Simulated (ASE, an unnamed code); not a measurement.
# Structural relaxation of MgAl2C2 (P-3m1) (90 atoms)

Wanted: the relaxed structure of MgAl2C2 (P-3m1) (90 atoms) and its electronic structure.

Main program and level: unnamed code; Kohn-Sham DFT, PBE, PAW (set soft_2), plane waves.

## (1) The starting structure

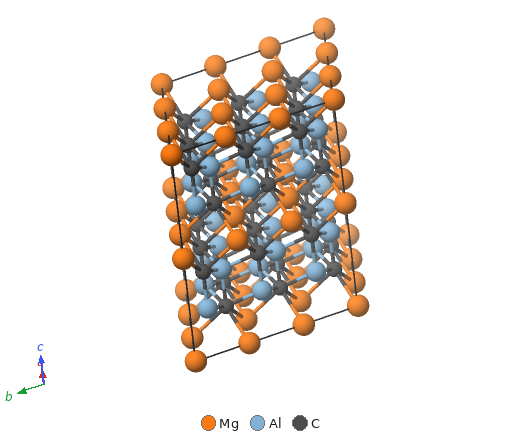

The starting structure, seen from a free direction (magnesium orange, aluminium light blue, carbon dark grey). Bonds to atoms that aren't drawn are left out. Some periodic images of atoms are drawn too.

The cell holds 90 atoms: 18 Mg, 36 Al and 36 C. Cell: a = 10.131 Å, b = 10.131 Å, c = 11.634 Å, α = 90.0°, β = 90.0°, γ = 120.0°. It derives from MgAl2C2 (P-3m1), repeated 3×3×2. MgAl2C2, space group P-3m1, structure from the Crystallography Open Database, 3 x 3 x 2 conventional cells; every coordinate displaced by a Gaussian of 0.01 Å.

## (2) Single point at the start

A single point comes first, to see the forces before anything moves.

input.yaml

```yaml
crystal:
  lattice:
    - [10.131, 0.0, 0.0]
    - [-5.0655, 8.7737, 0.0]
    - [0.0, 0.0, 11.634]
  atoms:
    - { symbol: Mg, position: [0.00171, 0.99747, 0.0003] }
    - { symbol: Al, position: [0.1116, 0.22258, 0.18836] }
    - { symbol: Al, position: [0.22396, 0.11174, 0.31083] }
    - { symbol: C, position: [0.10928, 0.22325, 0.36899] }
    - { symbol: C, position: [0.2228, 0.11123, 0.13245] }
    - { symbol: Mg, position: [0.00155, 0.00091, 0.49833] }
    - { symbol: Al, position: [0.11048, 0.22284, 0.68871] }
    - { symbol: Al, position: [0.22067, 0.11159, 0.81171] }
    - { symbol: C, position: [0.11222, 0.22214, 0.86809] }
    - { symbol: C, position: [0.22097, 0.11005, 0.63213] }
    - { symbol: Mg, position: [0.00013, 0.3327, 0.99872] }
    - { symbol: Al, position: [0.11057, 0.55392, 0.18691] }
    - { symbol: Al, position: [0.22276, 0.44478, 0.3105] }
    - { symbol: C, position: [0.11062, 0.55343, 0.36803] }
    - { symbol: C, position: [0.22192, 0.44458, 0.13239] }
    - { symbol: Mg, position: [0.9992, 0.33279, 0.49979] }
    - { symbol: Al, position: [0.10991, 0.5554, 0.68782] }
    - { symbol: Al, position: [0.22343, 0.44437, 0.8099] }
    - { symbol: C, position: [0.11025, 0.55442, 0.86559] }
    - { symbol: C, position: [0.22243, 0.44493, 0.63199] }
    - { symbol: Mg, position: [0.00112, 0.66747, 0.99946] }
    - { symbol: Al, position: [0.11138, 0.89048, 0.1899] }
    - { symbol: Al, position: [0.22234, 0.77803, 0.3122] }
    - { symbol: C, position: [0.11238, 0.89143, 0.36753] }
    - { symbol: C, position: [0.22151, 0.77836, 0.13296] }
    - { symbol: Mg, position: [0.99979, 0.6668, 0.49891] }
    - { symbol: Al, position: [0.11227, 0.88867, 0.6883] }
    - { symbol: Al, position: [0.22085, 0.77596, 0.80965] }
    - { symbol: C, position: [0.11003, 0.88783, 0.86913] }
    - { symbol: C, position: [0.22164, 0.77749, 0.63095] }
    - { symbol: Mg, position: [0.33322, 0.00013, 0.00049] }
    - { symbol: Al, position: [0.44307, 0.22141, 0.18729] }
    - { symbol: Al, position: [0.55336, 0.10983, 0.3119] }
    - { symbol: C, position: [0.44574, 0.22219, 0.36752] }
    - { symbol: C, position: [0.55474, 0.11147, 0.13198] }
    - { symbol: Mg, position: [0.33469, 0.00028, 0.50033] }
    - { symbol: Al, position: [0.44588, 0.22175, 0.68972] }
    - { symbol: Al, position: [0.55543, 0.1106, 0.81166] }
    - { symbol: C, position: [0.44197, 0.22059, 0.86641] }
    - { symbol: C, position: [0.55409, 0.11239, 0.63297] }
    - { symbol: Mg, position: [0.33357, 0.33321, 0.99928] }
    - { symbol: Al, position: [0.44405, 0.55624, 0.18808] }
    - { symbol: Al, position: [0.55382, 0.4436, 0.3111] }
    - { symbol: C, position: [0.44347, 0.55596, 0.36733] }
    - { symbol: C, position: [0.556, 0.44437, 0.13264] }
    - { symbol: Mg, position: [0.33093, 0.33341, 0.50027] }
    - { symbol: Al, position: [0.44634, 0.5566, 0.68944] }
    - { symbol: Al, position: [0.55647, 0.44444, 0.81152] }
    - { symbol: C, position: [0.44358, 0.55504, 0.86781] }
    - { symbol: C, position: [0.55752, 0.44574, 0.63257] }
    - { symbol: Mg, position: [0.33327, 0.66647, 0.99892] }
    - { symbol: Al, position: [0.44518, 0.88873, 0.18861] }
    - { symbol: Al, position: [0.55486, 0.7761, 0.31006] }
    - { symbol: C, position: [0.44532, 0.88789, 0.36753] }
    - { symbol: C, position: [0.55576, 0.77588, 0.1321] }
    - { symbol: Mg, position: [0.33586, 0.66873, 0.49803] }
    - { symbol: Al, position: [0.44357, 0.89093, 0.68822] }
    - { symbol: Al, position: [0.55513, 0.77939, 0.81065] }
    - { symbol: C, position: [0.4458, 0.88971, 0.86639] }
    - { symbol: C, position: [0.55569, 0.77824, 0.63175] }
    - { symbol: Mg, position: [0.66631, 0.00035, 0.99874] }
    - { symbol: Al, position: [0.77815, 0.22133, 0.18796] }
    - { symbol: Al, position: [0.88826, 0.1103, 0.31102] }
    - { symbol: C, position: [0.77678, 0.22251, 0.36666] }
    - { symbol: C, position: [0.88967, 0.10995, 0.1323] }
    - { symbol: Mg, position: [0.66509, 0.99996, 0.49973] }
    - { symbol: Al, position: [0.77748, 0.22308, 0.68925] }
    - { symbol: Al, position: [0.89084, 0.11221, 0.81203] }
    - { symbol: C, position: [0.77668, 0.21928, 0.86664] }
    - { symbol: C, position: [0.88996, 0.11274, 0.6323] }
    - { symbol: Mg, position: [0.66709, 0.33309, 0.99936] }
    - { symbol: Al, position: [0.77861, 0.55622, 0.18948] }
    - { symbol: Al, position: [0.89016, 0.4454, 0.3116] }
    - { symbol: C, position: [0.77874, 0.55657, 0.36631] }
    - { symbol: C, position: [0.88886, 0.44523, 0.13464] }
    - { symbol: Mg, position: [0.66637, 0.33474, 0.50085] }
    - { symbol: Al, position: [0.77791, 0.55586, 0.6885] }
    - { symbol: Al, position: [0.88691, 0.44456, 0.81168] }
    - { symbol: C, position: [0.77737, 0.55502, 0.86721] }
    - { symbol: C, position: [0.88817, 0.44332, 0.63288] }
    - { symbol: Mg, position: [0.66707, 0.66623, 0.99961] }
    - { symbol: Al, position: [0.77909, 0.8903, 0.18847] }
    - { symbol: Al, position: [0.89089, 0.77789, 0.31165] }
    - { symbol: C, position: [0.77815, 0.889, 0.36824] }
    - { symbol: C, position: [0.88949, 0.77975, 0.13171] }
    - { symbol: Mg, position: [0.66708, 0.66805, 0.50079] }
    - { symbol: Al, position: [0.77706, 0.88716, 0.6881] }
    - { symbol: Al, position: [0.88789, 0.77665, 0.81072] }
    - { symbol: C, position: [0.77737, 0.88891, 0.8674] }
    - { symbol: C, position: [0.88924, 0.77709, 0.63389] }
kpoints:
  mp_grid: { grid: [2, 2, 1] }
hamiltonian:
  xc: pbe
scf:
  occupations: { method: fermi_dirac, width: 0.05 }
output:
  forces: true
  stress: true
  populations: true
  dos:
    method: { smearing: { sigma: 0.1 } }
    de: 0.1
    projected: { site_lists: { Al: [Al], C: [C], Mg: [Mg] } }
  eigenvalues: true
```

Launch:

```bash
dft run input.yaml --threads 4 --pin off --max-ram 8192MiB --backend cpu --events-out ev --progress --plain --runs-dir out
```

Numbers of over 12 decimals in the logs are rounded to 6 here.

Log:

```text
Engine: dft, aarch64-unknown-linux-gnu
Pseudopotentials: kind: paw
Pseudopotential: Mg, paw, valence charge 10, recommended cutoff 420 eV (normal), Mg.paw
Pseudopotential: Al, paw, valence charge 3, recommended cutoff 420 eV (normal), Al.paw
Pseudopotential: C, paw, valence charge 4, recommended cutoff 420 eV (normal), C.paw
Functional definition: PBE
  parameter kappa = 0.804
  parameter beta = 0.066725
  exchange = pbe_x(kappa = kappa, mu = beta*pi^2/3)
  correlation = pbe_c(beta = beta)
Crystal: 90 atoms, lattice volume = 1034.104 Å³
Basis set: ecut = 420 eV, 20175 PW (Γ), exchange–correlation on 144×144×160 points (8 copies of the dense FFT grid, shifted against one another)
Bands: 306, of which v1, the nominal top of the filled ones, is band 216 counted from 1 (215 counted from 0)
Symmetry: 1 space group operations
Space group: P1 (ITA 1), of the structure as read, at distance tolerance 1.0e-4 Å
k-points: 4
Non-local potential: Mg, projectors of the file, l = 0: 3, l = 1: 2, l = 2: 1
Non-local potential: Al, projectors of the file, l = 0: 2, l = 1: 2, l = 2: 1
Non-local potential: C, projectors of the file, l = 0: 2, l = 1: 2, l = 2: 1
PAW form: soft (Blöchl's): semilocal exchange-correlation on the pseudo side does not see the compensation charge
PAW one-centre angular grid: Mg, 110 points (default); XC on 64 Gauss nodes
PAW one-centre angular grid: Al, 110 points (default); XC on 64 Gauss nodes
PAW one-centre angular grid: C, 110 points (default); XC on 64 Gauss nodes
Initial density: superposition of atomic densities (neutral atoms: chi_scale 0, normalization atom), corrected by the library's trained network
Initial wavefunctions: pseudopotential atomic-orbital guess
Functional: x = pbe(κ = 0.804, μ = 0.219515), c = pbe(β = 0.066725)
SCF iter   1: F=—  HF=-63008.862798 eV  |F-HF|=—  |Δ(HF+E_count)|=         —  Δρ=1.72e-3  dr2=3.21e-2  ethr=1.77e-3  ⟨swp⟩=6.2  Hψ=5713  notcnv=0  defer=141
preconditioner: auto → Resta (q_TF=auto, 2.359 Å⁻¹)  ε∞=4.6  [insulator: Δε(μ)=1.664 eV  Ē_g=10.278 eV  σ=0.050 eV  W_gap=1.00  n_scr=224 (ndim 8)  ℏωp=19.6 eV  f_vac=0.000  D(μ)=0.00/eV (n_scr^D=0)  ε∞_Penn≈4.6]
SCF iter   2: F=—  HF=-63008.860238 eV  |F-HF|=—  |Δ(HF+E_count)|=   2.56e-3  Δρ=7.07e-4  dr2=3.71e-3  ethr=7.42e-6  ⟨swp⟩=2.0  Hψ=1764  notcnv=0  defer=207
SCF iter   3: F=—  HF=-63008.863074 eV  |F-HF|=—  |Δ(HF+E_count)|=   2.84e-3  Δρ=2.36e-4  dr2=3.43e-4  ethr=8.59e-7  ⟨swp⟩=2.0  Hψ=1484  notcnv=0  defer=207
SCF iter   4: F=—  HF=-63008.863508 eV  |F-HF|=—  |Δ(HF+E_count)|=   4.33e-4  Δρ=4.86e-5  dr2=3.28e-5  ethr=7.95e-8  ⟨swp⟩=2.0  Hψ=1484  notcnv=0  defer=207
SCF iter   5: F=—  HF=-63008.859400 eV  |F-HF|=—  |Δ(HF+E_count)|=   4.11e-3  Δρ=1.71e-5  dr2=4.91e-6  ethr=7.60e-9  ⟨swp⟩=2.0  Hψ=1484  notcnv=0  defer=207
SCF iter   6: F=—  HF=-63008.859401 eV  |F-HF|=—  |Δ(HF+E_count)|=   5.74e-7  Δρ=7.21e-6  dr2=8.42e-7  ethr=1.14e-9  ⟨swp⟩=2.0  Hψ=1400  notcnv=0  defer=207
SCF iter   7: F=-63008.859401 eV  HF=-63008.859401 eV  |F-HF|=3.07e-8  |Δ(HF+E_count)|=   1.28e-7  Δρ=2.61e-6  dr2=8.77e-8  ethr=2.31e-11  ⟨swp⟩=12.0  Hψ=7216  notcnv=0
SCF 1 converged in 7 iterations: F = -63008.859401 eV  dr2 = 8.77e-8
  greatest PAW one-centre occupation: 1.000 electrons in one spin orbital (limit 2), on the Mg atom at site 0 (counted from 0), in its partial waves of l = 0
SCF converged after 7 iterations
Free energy (F): -63008.859401 eV
Harris-Foulkes:  -63008.859401 eV  (|F-HF|=3.07e-8)
Internal energy: -63008.859401 eV  (E = F + TS)
E sigma→0 (E₀):  -63008.859401 eV
Entropy (-TS):   -0.000000 eV (-0.000 meV/atom)
Fermi energy:    9.362375 eV
--- Per-component energies (eV) ---
  E_band       = -4970.444977
  E_kinetic    = 5512.085445
  E_local      = -32776.888541  (includes V_loc(G=0)·N_el)
  E_nonlocal   = 3037.113562
  E_hartree    = 12040.018690
  E_xc         = -3749.564124
  E_vxc        = -3947.998217  (∫ρ·V_xc dr)
  E_paw        = -25663.271313  (= ΣΔE_a)
  E_vpaw       = -874.799985  (= ΣTr[D̂ρ^β])
  E_aug_tail   = 0.000023  (compensation charges beyond the density's cutoff)
  E_ewald      = -21408.353144
  E_smearing   = -0.000000  (= −TS)
  E_closure    = 0.000000  (closes the sum)
  Σ components = -63008.859401   (vs F -63008.859401, Δ=0.00e0)
--- Forces (eV/Å), atoms counted from 1 ---
  atom   1  Mg    -0.12448095     0.00498303    -0.01267290
  atom   2  Al    -0.07477444    -0.09092568    -2.92406268
  atom   3  Al    -0.27296782     0.24957028     3.32956728
  atom   4  C      0.39923053    -0.11344051    -1.13974736
  atom   5  C     -0.10109659     0.04525695     0.83055999
  atom   6  Mg    -0.05747313     0.05126795     0.12577890
  atom   7  Al     0.13244047    -0.09969367    -3.28725720
  atom   8  Al     0.20589374    -0.22672023     2.81979682
  atom   9  C     -0.16870615     0.12120099    -0.82652371
  atom  10  C      0.10116165     0.16153454     0.93605271
  atom  11  Mg     0.02495413     0.00602433     0.02841214
  atom  12  Al    -0.09471617     0.34423138    -2.72036902
  atom  13  Al    -0.17237887    -0.07021446     3.27158583
  atom  14  C     -0.05038245     0.33865578    -0.92054459
[...]
atom  89  C      0.05300035    -0.05852481    -0.88148189
  atom  90  C     -0.01920322     0.01931827     0.62567787
  max |Σ_I F_I| component: 2.59e-5 eV/Å
--- Stress (GPa, compression-positive) ---
        4.071119      -0.021371       0.015757
       -0.021371       4.126802       0.114785
        0.015757       0.114766       0.937836
  P = ⅓ Tr σ = 3.0453 GPa (30.453 kbar)
--- Band table (eV) ---
  k-point 0: bands = ["-66.6292", "-66.6132", "-66.6083", "-66.6031", [... 290 levels ...], "15.5149", "15.5322", "15.7327", "15.8596", "15.8796", "15.8994", "15.9091", "15.9133", "15.9219", "15.9297", "15.9461", "15.9538"]
[...]
--- Löwdin populations: 90 sites ---
  site symbol       q [e]
     0     Mg      8.3876
     1     Al      2.3789
     2     Al      2.3843
[...]
89      C      5.3101
  spilling = 0.009621 (of n_electrons = 432.000000)
```

Elapsed: 51 s, on 4 threads of Arm Neoverse V2, shared host; peak memory 5.5 GiB; 3.2 min of CPU time.

The run gave:

| Property | Result |
| --- | --- |
| free energy | -63008.8594 eV |
| free energy per atom | -700.0984 eV/atom |
| SCF cycles | 7 |
| pressure | 3.045 GPa |
| r.m.s. force component | 1.174 eV/Å |
| longest force | 3.397 eV/Å |
| Fermi energy | 9.362 eV |
| gap (highest filled to lowest empty level) | 1.681 eV |
| spilling of the projection | 0.009621 |

The r.m.s. force component of 1.2 eV/Å and the pressure of 3.0 GPa set the starting point.

Length of the force by element:

| element | coordination | atoms | mean length of the force (eV/Å) | spread | least | most |
| --- | --- | --- | --- | --- | --- | --- |
| Al | all | 36 | 3.09 | 0.172 | 2.74 | 3.40 |
| C | all | 36 | 0.844 | 0.134 | 0.466 | 1.21 |
| Mg | all | 18 | 0.099 | 0.0451 | 0.0187 | 0.191 |

(Part 1 of 3 ends here.)

[Logs are printed without paths, hosts, clocks, repeated set-up lines and the standing remarks that a program may print on its own settings, such as how far it seeks lower states.]

[Hosts, paths, dates, database ids (printed as entryN), source tags and the programs' standing remarks are cut or masked in the printed files.]
